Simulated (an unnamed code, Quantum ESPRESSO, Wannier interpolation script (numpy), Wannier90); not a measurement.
# Ni: Hall conductivities by two programs, part 2 of 2

Aim: run one cell of Ni through two programs and see how far the Hall conductivities agree.

unnamed code, and Quantum ESPRESSO with Wannier90; PBE, plane waves, spinors with spin–orbit coupling; Wannier interpolation.

So far. Step 4 (Interpolation on dense meshes): On the meshes from coarse to fine the Hall conductivity along the spin axis at 300 K reads 2121, 2041 and 2083 S/cm. The last step changes it by about 2 %, so at the Fermi energy the sum has settled for this model. Step 5 (Self-consistent run, Quantum ESPRESSO): The run ends ferromagnetic, in the typed pattern.

## (8) Wannier90

Level of this step: PBE plane-wave DFT on spinors with spin-orbit coupling, PseudoDojo norm-conserving fully relativistic potentials; Wannier functions (Wannier90).

The subspace is chosen for smoothness across the zone with the frozen states kept; with no localisation steps the functions are the projections of the trial orbitals on that subspace.

File w.win:

```
num_wann = 18
num_bands = 38
exclude_bands = 1-8
dis_win_max = 59.91
dis_froz_max = 21.5
dis_num_iter = 100
dis_conv_tol = 1e-7
dis_mix_ratio = 0.8
num_iter = 0
conv_tol = 1e-6
conv_window = 4
num_print_cycles = 50
guiding_centres = true
spinors = true
spn_formatted = true
write_u_matrices = true
begin projections
f=0.000000,0.000000,0.000000:s;p;d
end projections
begin unit_cell_cart
ang
 0.00000000 1.76193500 1.76193500
 1.76193500 0.00000000 1.76193500
 1.76193500 1.76193500 0.00000000
end unit_cell_cart
begin atoms_frac
Ni 0.00000000 0.00000000 0.00000000
end atoms_frac
mp_grid = 7 7 7
begin kpoints
 0.0000000000 0.0000000000 0.0000000000
 0.0000000000 0.0000000000 0.1428571429
 0.0000000000 0.0000000000 0.2857142857
 ... (the rest of the uniform mesh)
end kpoints
```

On the command line:

```bash
OMP_NUM_THREADS=1 mpirun -n 4 wannier90.x w > wannier90.out
```

Output:

```text
[excerpt: banners, tables of k-points and intermediate centres left out]
                                    SYSTEM
                                    ------
                              Lattice Vectors (Ang)
                    a_1     0.000000   1.761935   1.761935
                    a_2     1.761935   0.000000   1.761935
                    a_3     1.761935   1.761935   0.000000
                   Unit Cell Volume:      10.93955  (Ang^3)
                        Reciprocal-Space Vectors (Ang^-1)
                    b_1    -1.783035   1.783035   1.783035
[...]
 All done: wannier90 exiting
```

Hardware: 4 MPI ranks of Arm Neoverse N1, shared host.

Read from the output:

| Property | Result |
| --- | --- |
| gauge-invariant spread | 10.50 Å² |
| diagonal spread | 4.12e-5 Å² |
| off-diagonal spread | 9.628 Å² |
| total spread | 20.13 Å² |

Interpolated by postw90 (geninterp) along a path through the zone, the model misses the run's bands near the Fermi energy by 18 meV r.m.s. (182 meV at most).

## (9) Berry-phase sums

The same sums are made on Wannier90's model.

A script takes Wannier90's subspace and gauge as they are, with no iterations of its own, and reads the exact spin matrices. Pairs of states closer than 0.02 eV are damped in the spin and orbital sums (the key broadening serves the optics alone). Meshes are rounded to multiples of the Wannier mesh, and the results are averaged over the point group, which imposes its zeros and equalities. Vectors are given as (σ_yz, σ_zx, σ_xy). The axis is that of the majority spin, which the programs print as a positive magnetization (up less down electrons); the magnetic moment of electrons points against their spin, so papers that count along it give the other sign.

File berry.in:

```
seed = w
model = wannier90
reduce_mesh = true
fermi_energy = 18.50483
temperature = 300
threads = 4
electrons = 10
moments = 0.441 0.441 0.441
meshes = 49 49 49  105 105 105  154 154 154
outer_window = 9.16 59.91
frozen_window = 9.16 21.5
broadening = 0.2
plane = -0.5 -0.0 -0.5  1 0 0  0 0 1
plane_points = 61
node_window = 0.2
node_mesh = 14
```

On the command line:

```bash
python berry.py berry.in
```

Output:

```text
Wannier interpolation of Berry-phase quantities

 bands 38, functions 18, k-points 343 (7 7 7), neighbours 8
 states in the outer window: 22 to 36; frozen: 10 to 12
 subspace: Omega_I = 10.5009 A^2 [...]; least singular value of the projections 2.44e-01; [...]; share on the trial orbitals 0.9724
 total spread 20.1290 A^2
   n      centre (A)                     spread (A^2)
   1    0.0000    0.0000    0.0000     1.8531
   2    0.0000    0.0000    0.0000     1.8593
   3    0.0000    0.0000    0.0000     1.9068
   4    0.0000    0.0000    0.0000     1.9139
   5    0.0000    0.0000    0.0000     1.9068
   6    0.0000    0.0000    0.0000     1.9139
[...]
sums are averaged over 12 operations of the point group (6 with time reversal)
 Fermi level of the model for 10 electrons at 300 K: 18.5202 eV (+15 meV from the typed one)
 model ready after 23 s

 anomalous Hall conductivity at the Fermi level (S/cm)
   mesh            T = 0: yz          zx          xy    |  T: yz          zx          xy       seconds   points summed
   49   49   49       1354.6      1354.6      1354.6  |      1208.4      1208.4      1208.4      34.5    117649
  105  105  105       1272.4      1272.4      1272.4  |      1280.5      1280.5      1280.5      35.5    117992
  154  154  154       1275.2      1275.2      1275.2  |      1219.6      1219.6      1219.6     102.1    351232
 mesh 49 49 49: spin Hall z:xy x:yz y:zx    1693.9    1693.9    1693.9; orbital    1006.7    1006.7    1006.7; Nernst   1.216   1.216   1.216
 mesh 105 105 105: spin Hall z:xy x:yz y:zx    1705.7    1705.7    1705.7; orbital    1036.3    1036.3    1036.3; Nernst   2.350   2.350   2.350
 mesh 154 154 154: spin Hall z:xy x:yz y:zx    1698.6    1698.6    1698.6; orbital    1026.8    1026.8    1026.8; Nernst   1.614   1.614   1.614
 largest part removed by the averaging on the shifted mesh 49 49 49 (noise of model and mesh): ahc 76, shc 19, ohc 122

 at the Fermi level, T = 300 K: states below 10.000, density of states 1.658 /eV a cell
 anomalous Nernst conductivity yz zx xy (A/(m K)):     1.614     1.614     1.614
 plasma energies xx yy zz (eV):    6.674    6.674    6.674
 spin moment of the model (muB):    0.386    0.386    0.386
 orbital moment about the atoms (muB):   0.0331   0.0331   0.0331
 spin Hall conductivity ((hbar/e) S/cm); rows current, columns field
   x         0.0     -242.7      242.7
           377.6       98.6     1698.6
          -377.6    -1698.6      -98.6
   y       -98.6     -377.6    -1698.6
           242.7        0.0     -242.7
          1698.6      377.6       98.6
   z        98.6     1698.6      377.6
         -1698.6      -98.6     -377.6
          -242.7      242.7        0.0
 orbital (atom-centred) Hall conductivity ((hbar/e) S/cm); rows current, columns field
   x         0.0       15.4      -15.4
            22.8      -67.0     1026.8
           -22.8    -1026.8       67.0
   y        67.0      -22.8    -1026.8
           -15.4        0.0       15.4
          1026.8       22.8      -67.0
   z       -67.0     1026.8       22.8
         -1026.8       67.0      -22.8
            15.4      -15.4        0.0
[...]
curvature map on 61 x 61 points: largest |Omega| x y z (A^2)    36325.8     8726.0    36325.7

 touching points of neighbouring bands within 0.2 eV: 28 found (17 s; the search isn't exhaustive)
    k (fractional)              lower band  E-EF (eV)  Chern number
  -0.1022  -0.0001  -0.3666       11      -0.030 line or unresolved
  -0.0001  -0.3666  -0.1022       11      -0.030 line or unresolved
  -0.3666  -0.1022  -0.0001       11      -0.030 line or unresolved
   0.0001   0.1022   0.3666       11      -0.030 line or unresolved
   0.3666   0.0001   0.1022       11      -0.030 line or unresolved
   0.0001   0.3666   0.1022       11      -0.030 line or unresolved
  -0.3664  -0.3664   0.0091       10      -0.042       -1
  -0.3664   0.0091  -0.3664       10      -0.042       -1
   0.0091  -0.3664  -0.3664       10      -0.042       -1
   0.3748   0.0021   0.3748       11       0.036       +1
   0.3748   0.3748   0.0021       11       0.036       +1
   0.0021   0.3748   0.3748       11       0.036       +1
  -0.4003  -0.3769  -0.0227        9      -0.041       +1
  -0.0227  -0.3769  -0.4003        9      -0.041 line or unresolved
  -0.3769  -0.0227  -0.4003        9      -0.041 line or unresolved
  -0.0227  -0.4003  -0.3769        9      -0.041       +1
  -0.4003  -0.0227  -0.3769        9      -0.041       +1
  -0.3769  -0.4003  -0.0227        9      -0.041       +1
  -0.3748  -0.0021  -0.3748       11       0.036       -1
  -0.0021  -0.3748  -0.3748       11       0.036       -1
  -0.3748  -0.3748  -0.0021       11       0.036       -1
  -0.1022  -0.3666  -0.0001       11      -0.030 line or unresolved
  -0.0001  -0.1022  -0.3666       11      -0.030 line or unresolved
   0.3666   0.1022   0.0001       11      -0.030 line or unresolved
   0.4784  -0.4776  -0.4776       10       0.150 line or unresolved
  -0.4776  -0.4776   0.4784       10       0.150 line or unresolved
  -0.4776   0.4784  -0.4776       10       0.150 line or unresolved
   0.1022   0.0001   0.3666       11      -0.030 line or unresolved

 done after 216 s
```

The job ended after 3.6 min (4 threads; peak memory 0.39 GiB; 13 min of CPU time).

The model follows the run's bands within 1.5 eV of the Fermi energy to 18 meV r.m.s. and 182 meV at worst, inside the 50 and 400 meV that were set as limits.

On the meshes from coarse to fine the Hall conductivity along the spin axis at 300 K reads 2093, 2218 and 2112 S/cm. The last step changes it by about 5 %.

## (10) The two chains compared

Potentials: norm-conserving in the unnamed code, norm-conserving in Quantum ESPRESSO (the same PseudoDojo files). Cutoffs 1070 and 1129.3 eV, self-consistent meshes 10×10×10 and 10×10×10, smearing 0.05 and 0.05 eV.

```tsv
quantity	unnamed code	Quantum ESPRESSO
Hall conductivity along the spin axis (S/cm)	2083	2112
miss along the path near the Fermi energy, r.m.s. (eV)	0.01232	0.0179
```

The runs together, line yz. Table of anomalous Hall conductivity, yz by shift of the Fermi energy, zero at the neutral filling:

```tsv
shift of the Fermi energy (eV)	unnamed code (S/cm)	Quantum ESPRESSO (S/cm)
-1.4	-193	-178
-1.2	-467	-435
-1.0	-1100	-1085
-0.8	-1604	-1555
-0.6	-496	-498
-0.4	-82.8	-82.4
-0.2	369	398
0.0	1202	1220
0.2	755	741
0.4	296	286
0.6	124	122
0.8	80.2	79.6
1.0	56.7	56.5
1.2	42.2	42.1
1.4	32.6	32.6
```

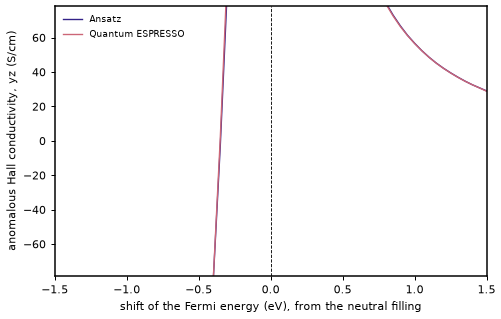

Anomalous Hall conductivity, yz against shift of the Fermi energy. Below 1 eV the curve runs off the scale.

## (11) Size in conductance quanta

The volume an atom is 10.94 Å³, and its cube root, d = 2.22 Å, serves as a length scale. One conductance quantum over that length gives (e²/h)/d = 3.874×10⁻⁵ S / 2.22×10⁻⁸ cm = 1745 S/cm. The computed 2112 S/cm is 1.21 of that. For a sample with a resistivity of 50 μΩ cm (σ = 2×10⁴ S/cm, a value assumed for the example) the Hall angle would be 2112/20000 = 11 %.

## (12) What came out

```json
{
  "Hall conductivity along the spin axis, the unnamed code": "2083 S/cm",
  "Hall conductivity along the spin axis, Quantum ESPRESSO": "2112 S/cm"
}
```

In words: The Hall conductivities, 2083 and 2112, differ by 1.4 % of the larger, which lies inside the last mesh step of the sums (105), so no difference between the programs is shown. A shift of the Fermi energy by ±0.1 eV moves the largest component of the unnamed-code model between 867 and 1202 S/cm. Leaving out the off-diagonal position elements (the tight-binding limit) moves the Hall vector by 0.014 %. Over the scan the two curves (yz) lie furthest apart at a shift of -0.05 eV (1152 against 1223), which is 4.5 % of the larger curve's peak. Both models are summed by one script on like meshes, so this tests the states and the Wannier functions, not the sum. The spin operators differ too: projected for the unnamed code, exact for Quantum ESPRESSO. postw90, at 0 K, on coarse meshes and at the typed Fermi energy, gives a Hall vector of (622, 622, 622) S/cm on 35×35×35; sums at 0 K on such meshes scatter widely, and this one lies far from the dense value. The self-consistent runs give net moments of 0.72 and 0.73 μB a cell. No headline spin Hall value is taken, since the listed components don't have their spin along these moments. Only the intrinsic part is computed; wherever there are carriers, scattering adds side-jump and skew parts of either sign. The typed magnetic state was kept.

Computed beside measured (counted along the magnetisation):

```tsv
run	computed (S/cm)	measured	ratio
unnamed code	-2083	-646	3.22
Quantum ESPRESSO	-2112	-646	3.27
```

How well it matches: The last run gives 3.27 of the measured value, a clear miss. The cited paper computes -2203 S/cm itself, close to the value here, so the miss is not peculiar to this run. The direction of the moments in the measurement isn't matched here. Measured values hold side-jump and skew-scattering parts, disorder and temperature, and differ between samples; the intrinsic part is sensitive to where the functional puts states near the Fermi energy.

[Logs and program files are shortened in this print: banners, set-up blocks, solver, clock and traceback lines can be left out without a mark of their own.]

[Logs are printed without paths, hosts, clocks, repeated set-up lines and the standing remarks that a program may print on its own settings, such as how far it seeks lower states.]

[Hosts, paths, dates, database ids (printed as entryN), source tags and the programs' standing remarks are cut or masked in the printed files.]

[Where a cell is said to come from a database of computed structures, the database is the Materials Project.]

[Lattice constants of own cells that a recipe calls measured were typed without a cited source.]

[This study's Quantum ESPRESSO runs used version 7.5.]
